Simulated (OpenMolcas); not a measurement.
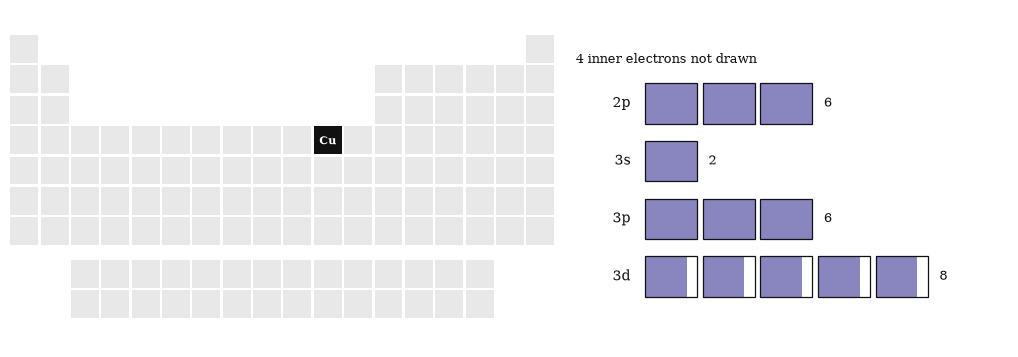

Figure 1. Left, the place of copper in the periodic table; right, the outer shells of the leading configuration of the lowest level: a box for each of the 2l + 1 orbitals, shaded by the share of the shell that is filled, with the electron count at the right.

Multiconfigurational calculation, with input and output: Cu³⁺

- system: Cu³⁺, among 6 point charges of −0.5 e at 2.05 Å, tetragonal octahedron (D4h), axial distortion 0.94, whose field is part of the energies.
- method: state-averaged CASSCF, active space 8 electrons in the shell 3d, basis ANO-RCC-VDZP, DKH2 scalar Hamiltonian, spin-orbit coupling by RASSI with atomic mean-field integrals (OpenMolcas)

## The input
```
&GATEWAY
Coord
1

Cu 0.0 0.0 0.0
Basis=ANO-RCC-VDZP
Group=XYZ
NoMove
AngMom=0.0 0.0 0.0
AMFI
XField
3 Angstrom 0
2.050000 0.000000 0.000000 -0.500000
0.000000 2.050000 0.000000 -0.500000
0.000000 0.000000 1.927000 -0.500000
&SEWARD
&RASSCF
FileOrb=start.orb
Symmetry=1
Spin=3
nActEl=8 0 0
Inactive=3 6
Ras2=5 0
CIRoot=10 10 1
SDav=10
CIMx=300
Iter=120 100
PrWF=0.3
OrbListing=Nothing
MaxOrb=0
>>> COPY $Project.JobIph JOB001
&RASSCF
FileOrb=start.orb
Symmetry=1
Spin=1
nActEl=8 0 0
Inactive=3 6
Ras2=5 0
CIRoot=15 15 1
SDav=15
CIMx=300
Iter=120 100
PrWF=0.3
OrbListing=Nothing
MaxOrb=0
>>> COPY $Project.JobIph JOB002
&RASSI
NrOfJobIphs=2 10 15
1 2 3 4 5 6 7 8 9 10
1 2 3 4 5 6 7 8 9 10 11 12 13 14 15
IphNames
JOB001
JOB002
EJob
SpinOrbit
DIPRint=1.0
SOCoupling=1000.0
Subsets=2
Property=9
'ANGMOM' 1 'ANGMOM' 2 'ANGMOM' 3 'MLTPL  1' 1 'MLTPL  1' 2 'MLTPL  1' 3
'AMFI' 1 'AMFI' 2 'AMFI' 3
SOProperty=3
'ANGMOM' 1 'ANGMOM' 2 'ANGMOM' 3
```

The file start.orb holds starting orbitals from an earlier step. A driver script formed the levels outside the program, from RASSI's spin-orbit matrix and the active-space energies, averaged over the components of each term or state.

Hardware: 1 thread of Arm Neoverse V2, 24 GiB of memory available, shared host.

Launched with:
```bash
OMP_NUM_THREADS=1 MOLCAS_MEM=1689 MOLCAS_PROJECT=a pymolcas a.inp > a.log  # once for each step of the input, in one work folder
```

## Output (extracts)
```
--- SEWARD ---
Basis set label: CU.ANO-RCC...5S4P2D1F.

      Electronic valence basis set:
      ------------------
      Associated Effective Charge  29.000000 au
      Associated Actual Charge     29.000000 au
      Nuclear Model: Point charge

      Shell  nPrim  nBasis  Cartesian Spherical Contaminant
         s      21       5        X
         p      15       4        X
         d      10       2                 X
         f       6       1                 X
                  Relativistic Douglas-Kroll-Hess integrals:
                    - DKH order of Hamiltonian: 2
                    - DKH order of Properties : 0
                  Atomic mean-field integrals
--- RASSCF ---
Wave function specifications:
      -----------------------------

      Number of closed shell electrons          18
      Number of electrons in active shells       8
      Max number of holes in RAS1 space          0
      Max nr of electrons in RAS3 space          0
      Number of inactive orbitals                9
      Number of active orbitals                  5
      Number of secondary orbitals              20
      Spin quantum number                      1.0
      State symmetry                             1
Orbital specifications:
      -----------------------

      Symmetry species                           1   2
                                                ag  au
      Frozen orbitals                            0   0
      Inactive orbitals                          3   6
      Active orbitals                            5   0
      RAS1 orbitals                              0   0
      RAS2 orbitals                              5   0
      RAS3 orbitals                              0   0
      Secondary orbitals                         7  13
      Deleted orbitals                           0   0
      Number of basis functions                 15  19
      Number of CSFs                            10
      Number of root(s) required                10
      Iter CI   SX   CI       RASSCF       Energy    max ROT     max BLB   max BLB  Level Ln srch  Step   QN
          iter iter root      energy       change     param      element    value   shift minimum  type update
 Nr of preliminary CI iterations:   1
      Total energies have been shifted. Add                -1000.00 au
        1   1    6    0  -652.83833874    0.00E+00  -1.47E-01*   6  13 1  7.53E-01*  0.00   0.00    SX    NO
        2   1    6    0  -653.14588247   -3.08E-01* -7.93E-02    4  10 2  4.85E-01*  0.00   0.00    SX    NO
        3   1    6    0  -653.19173082   -4.58E-02* -6.48E-02    6  12 2 -2.85E-01*  0.00   0.00    SX    NO
        4   1    6    0  -653.21859176   -2.69E-02*  5.04E-02    4  10 2  2.31E-01*  0.00   0.00    SX    NO
        5   1    6    0  -653.22986878   -1.13E-02*  2.05E-02    6  12 2 -1.83E-01*  0.00   0.55    LS   YES
        6   1    5    0  -653.25362741   -2.38E-02* -2.54E-03    6  13 1  1.67E-02*  0.00   1.11    QN   YES
        7   1    4    0  -653.25385175   -2.24E-04* -5.85E-05    5  11 2  1.12E-03*  0.00   0.97    QN   YES
        8   1    3    0  -653.25385217   -4.18E-07* -6.88E-06    5  11 2  9.22E-05   0.00   1.05    QN   YES
        9   1    3    0  -653.25385217   -3.55E-09  -1.18E-06    6  13 1  5.28E-06   0.00   1.08    QN   YES
      Convergence after  9 iterations
       10   1    3    0  -653.25385217   -2.77E-11  -1.18E-06    6  13 1  2.94E-07   0.00   1.08    QN   YES
      Natural orbitals and occupation numbers for root  1
      sym 1:   2.000000   2.000000   1.000000   2.000000   1.000000
      Natural orbitals and occupation numbers for root  2
      sym 1:   2.000000   2.000000   1.000000   2.000000   1.000000
      Natural orbitals and occupation numbers for root  3
      sym 1:   1.701517   1.701517   2.000000   1.298483   1.298483
::    RASSCF root number  1 Total energy:  -1653.28776100
::    RASSCF root number  2 Total energy:  -1653.28488573
::    RASSCF root number  3 Total energy:  -1653.28453625
::    RASSCF root number  4 Total energy:  -1653.28453625
::    RASSCF root number  5 Total energy:  -1653.28234380
::    RASSCF root number  6 Total energy:  -1653.28184140
::    RASSCF root number  7 Total energy:  -1653.28184140
::    RASSCF root number  8 Total energy:  -1653.18429780
::    RASSCF root number  9 Total energy:  -1653.18429780
::    RASSCF root number 10 Total energy:  -1653.18218030
--- RASSCF ---
Wave function specifications:
      -----------------------------

      Number of closed shell electrons          18
      Number of electrons in active shells       8
      Max number of holes in RAS1 space          0
      Max nr of electrons in RAS3 space          0
      Number of inactive orbitals                9
      Number of active orbitals                  5
      Number of secondary orbitals              20
      Spin quantum number                      0.0
      State symmetry                             1
Orbital specifications:
      -----------------------

      Symmetry species                           1   2
                                                ag  au
      Frozen orbitals                            0   0
      Inactive orbitals                          3   6
      Active orbitals                            5   0
      RAS1 orbitals                              0   0
      RAS2 orbitals                              5   0
      RAS3 orbitals                              0   0
      Secondary orbitals                         7  13
      Deleted orbitals                           0   0
      Number of basis functions                 15  19
      Number of CSFs                            15
      Number of root(s) required                15
      Iter CI   SX   CI       RASSCF       Energy    max ROT     max BLB   max BLB  Level Ln srch  Step   QN
          iter iter root      energy       change     param      element    value   shift minimum  type update
 Nr of preliminary CI iterations:   1
      Total energies have been shifted. Add                -1000.00 au
        1   1    4    0  -653.15709382    0.00E+00  -3.18E-03    7  14 1 -1.23E-02*  0.00   0.00    SX    NO
        2   1    5    0  -653.15717204   -7.82E-05* -2.00E-03    6  12 2 -1.09E-02*  0.00   0.00    SX    NO
        3   1    5    0  -653.15719155   -1.95E-05*  1.78E-03    6  12 2  7.69E-03*  0.00   0.00    SX    NO
        4   1    5    0  -653.15720446   -1.29E-05*  1.49E-03    6  12 2 -6.71E-03*  0.00   0.00    SX    NO
        5   1    4    0  -653.15721371   -9.25E-06* -6.79E-04    6  12 2  5.62E-03*  0.00   0.54    LS   YES
        6   1    3    0  -653.15723628   -2.26E-05*  3.30E-06    7  14 1 -2.00E-05   0.00   1.00    QN   YES
        7   1    2    0  -653.15723628   -3.79E-10   1.93E-07    6  12 2 -2.40E-06   0.00   1.05    QN   YES
      Convergence after  7 iterations
        8   1    2    0  -653.15723628   -2.50E-12   1.93E-07    6  12 2 -2.52E-07   0.00   1.05    QN   YES
      Natural orbitals and occupation numbers for root  1
      sym 1:   2.000000   1.378764   1.378764   1.621236   1.621236
      Natural orbitals and occupation numbers for root  2
      sym 1:   1.393710   1.883285   1.330496   1.883285   1.509225
      Natural orbitals and occupation numbers for root  3
      sym 1:   1.404577   2.000000   1.404577   1.595423   1.595423
::    RASSCF root number  1 Total energy:  -1653.20259218
::    RASSCF root number  2 Total energy:  -1653.20183684
::    RASSCF root number  3 Total energy:  -1653.20099420
::    RASSCF root number  4 Total energy:  -1653.20013580
::    RASSCF root number  5 Total energy:  -1653.20013580
::    RASSCF root number  6 Total energy:  -1653.15649126
::    RASSCF root number  7 Total energy:  -1653.15600622
::    RASSCF root number  8 Total energy:  -1653.15600622
::    RASSCF root number  9 Total energy:  -1653.15486859
::    RASSCF root number 10 Total energy:  -1653.15388542
::    RASSCF root number 11 Total energy:  -1653.15291881
::    RASSCF root number 12 Total energy:  -1653.15283068
::    RASSCF root number 13 Total energy:  -1653.15283068
::    RASSCF root number 14 Total energy:  -1653.15276540
::    RASSCF root number 15 Total energy:  -1652.96424607
--- RASSI ---
SPIN-FREE ENERGIES:
  (Shifted by EMIN (a.u.) =      -1653.2877610000)

 SF State       Relative EMIN(au)   Rel lowest level(eV)    D:o, cm**(-1)      L_eff

     1             0.0000000000        0.0000000000              0.0000         3.0
     2             0.0028752750        0.0782402187            631.0499         3.0
     3             0.0032247545        0.0877500392            707.7518         3.0
     4             0.0032247545        0.0877500392            707.7518         3.0
     5             0.0054172012        0.1474095546           1188.9382         3.0
     6             0.0059195954        0.1610803971           1299.2010         3.0
     7             0.0059195954        0.1610803971           1299.2010         3.0
    11             0.0851688202        2.3175616638          18692.3954         2.0
    12             0.0859241625        2.3381155730          18858.1739         2.0
    13             0.0867668010        2.3610449341          19043.1117         2.0
    14             0.0876251976        2.3844030961          19231.5079         2.0
    15             0.0876251976        2.3844030961          19231.5079         2.0
     8             0.1034631974        2.8153770263          22707.5471         1.0
     9             0.1034631974        2.8153770263          22707.5471         1.0
    10             0.1055806982        2.8729971592          23172.2848         1.0
    16             0.1312697435        3.5720316939          28810.3786         4.0
    17             0.1317547776        3.5852301422          28916.8312         4.0
    18             0.1317547776        3.5852301422          28916.8312         4.0
    19             0.1328924064        3.6161866004          29166.5119         4.0
    20             0.1338755792        3.6429400956          29382.2934         4.0
    21             0.1348421937        3.6692430163          29594.4408         4.0
    22             0.1349303205        3.6716410672          29613.7823         4.0
    23             0.1349303205        3.6716410672          29613.7823         4.0
    24             0.1349955982        3.6734173636          29628.1091         4.0
    25             0.3235149335        8.8032898109          71003.3208         0.0
     Dipole printing threshold changed to   1.00000000E+00
Eigenvalues of complex Hamiltonian:
   -----------------------------------
  (Shifted by EMIN (a.u.) =      -1653.2877610000)

 SO State       Relative EMIN(au)   Rel lowest level(eV)    D:o, cm**(-1)     J-value

     1            -0.0049982273        0.0000000000              0.0000         3.5
     2            -0.0049233383        0.0020378344             16.4362         3.0
     3            -0.0049233383        0.0020378344             16.4362         3.0
     4            -0.0029587276        0.0554976156            447.6185         3.5
     5            -0.0024571236        0.0691469558            557.7078         3.4
     6            -0.0023633784        0.0716978932            578.2825         3.7
     7            -0.0023633784        0.0716978932            578.2825         3.7
     8            -0.0014284399        0.0971388638            783.4778         1.6
     9            -0.0007968841        0.1143243729            922.0883         2.5
    10             0.0052970707        0.2801493315           2259.5567         2.4
    11             0.0053437638        0.2814199158           2269.8047         2.3
    12             0.0055490438        0.2870058683           2314.8584         2.7
    13             0.0055490438        0.2870058683           2314.8584         2.7
    14             0.0061210145        0.3025699837           2440.3915         3.0
    15             0.0067604570        0.3199701007           2580.7329         1.6
    16             0.0067604570        0.3199701007           2580.7329         1.6
    17             0.0115648503        0.4507043023           3635.1754         1.8
    18             0.0115648503        0.4507043024           3635.1754         1.8
    19             0.0123854986        0.4730352814           3815.2868         1.2
    20             0.0126024167        0.4789379223           3862.8949         2.0
    21             0.0132208374        0.4957660068           3998.6225         1.0
    22             0.0836647342        2.4126420915          19459.2708         1.0
    23             0.0844618678        2.4343332032          19634.2214         2.0
    24             0.0849651589        2.4480284512          19744.6810         1.0
    25             0.0858076726        2.4709544166          19929.5914         1.8
    26             0.0858076726        2.4709544166          19929.5914         1.8
    27             0.1034431851        2.9508411597          23800.1390         1.0
    28             0.1036984023        2.9577859722          23856.1527         1.0
    29             0.1043420262        2.9752998713          23997.4118         1.7
    30             0.1043420262        2.9752998713          23997.4118         1.7
    31             0.1045262567        2.9803130391          24037.8458         1.9
    32             0.1056227070        3.0101489715          24278.4888         1.0
    33             0.1070933082        3.0501660674          24601.2484         0.9
    34             0.1070933082        3.0501660674          24601.2484         0.9
    35             0.1082345582        3.0812210636          24851.7239         0.3
    36             0.1314149604        3.7119919399          29939.2341         4.0
    37             0.1318946558        3.7250451188          30044.5151         3.9
    38             0.1318946558        3.7250451188          30044.5151         3.9
    39             0.1330327745        3.7560149055          30294.3032         3.5
    40             0.1340111565        3.7826380369          30509.0333         3.5
    41             0.1349786342        3.8089644439          30721.3701         1.6
Weights of the five most important spin-orbit-free states for each spin-orbit state.

 SO State  Total energy (au)           Spin-free states, spin, and weights
 -------------------------------------------------------------------------------------------------------
    1        -0.004998       1 1.0  0.5862    3 1.0  0.2021    4 1.0  0.2021    6 1.0  0.0043    7 1.0  0.0043
    2        -0.004923       1 1.0  0.5990    2 1.0  0.1927    4 1.0  0.1512    7 1.0  0.0302    5 1.0  0.0189
    3        -0.004923       1 1.0  0.5990    2 1.0  0.1927    3 1.0  0.1512    6 1.0  0.0302    5 1.0  0.0189
    4        -0.002959       2 1.0  0.4735    4 1.0  0.1677    3 1.0  0.1677    6 1.0  0.0951    7 1.0  0.0951
    5        -0.002457       5 1.0  0.3326    3 1.0  0.3097    4 1.0  0.3097    7 1.0  0.0235    6 1.0  0.0235
    6        -0.002363       4 1.0  0.3399    2 1.0  0.2597    5 1.0  0.2387    7 1.0  0.1383    6 1.0  0.0158
    7        -0.002363       3 1.0  0.3399    2 1.0  0.2597    5 1.0  0.2387    6 1.0  0.1383    7 1.0  0.0158
    8        -0.001428       7 1.0  0.3280    6 1.0  0.3280    3 1.0  0.1715    4 1.0  0.1715   21 0.0  0.0010
    9        -0.000797       7 1.0  0.4034    6 1.0  0.4034    5 1.0  0.1873    3 1.0  0.0024    4 1.0  0.0024
   10         0.005297       2 1.0  0.3637    4 1.0  0.3132    3 1.0  0.3132    7 1.0  0.0049    6 1.0  0.0049
   11         0.005344       1 1.0  0.3373    4 1.0  0.1942    3 1.0  0.1942    6 1.0  0.1368    7 1.0  0.1368
   12         0.005549       5 1.0  0.3489    1 1.0  0.2875    2 1.0  0.2598    6 1.0  0.0434    7 1.0  0.0394
```

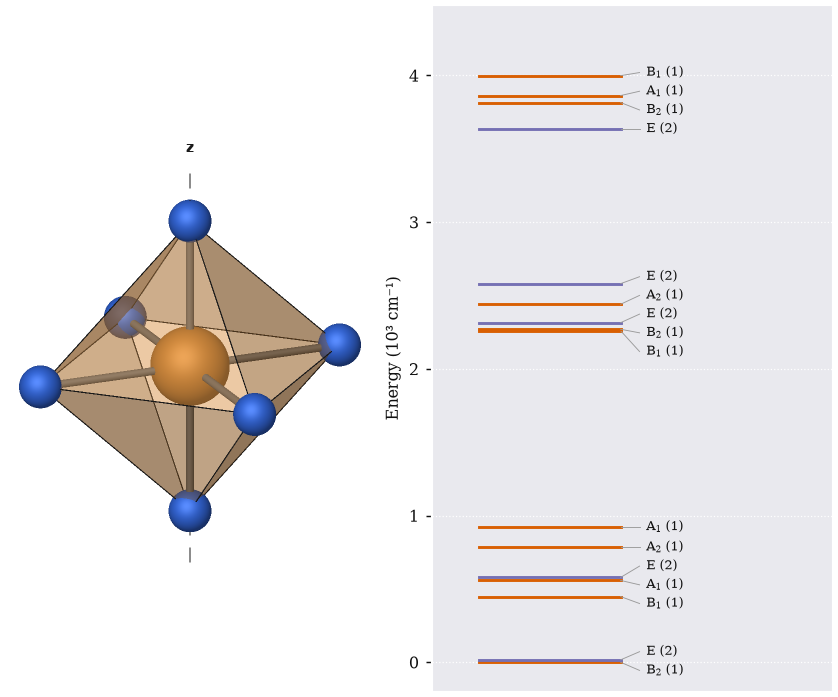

Figure 2. Cu³⁺ (3d⁸) among 6 point charges of −0.5 e at 2.05 Å, arranged as: tetragonal octahedron (D4h), axial distortion 0.94, with its levels. Labels give the representation in O, Td, D4 or D3 as the site allows (double group for half-integer spin) where it could be assigned and, in brackets, the degeneracy; spin-free states, where drawn, share the zero of the spin-orbit levels. The ground level is B₂, non-degenerate, 100 % from states of spin multiplicity 3. The next level lies at 16 cm⁻¹ (E).

## Results in brief

- outcome: converged
- energy of the lowest spin-free term: −1653.28776 hartree
- energy of the lowest spin-orbit level: −1653.29276 hartree
- largest spread among components of a term: 0.0 cm⁻¹
- wall time: 4.7 s
- peak memory: 0.35 GiB

## Notes

Without dynamic correlation the splittings between terms come out too large, often by 20 to 50 %. Limits: point charges lack covalency, field too small at true ligand charges.
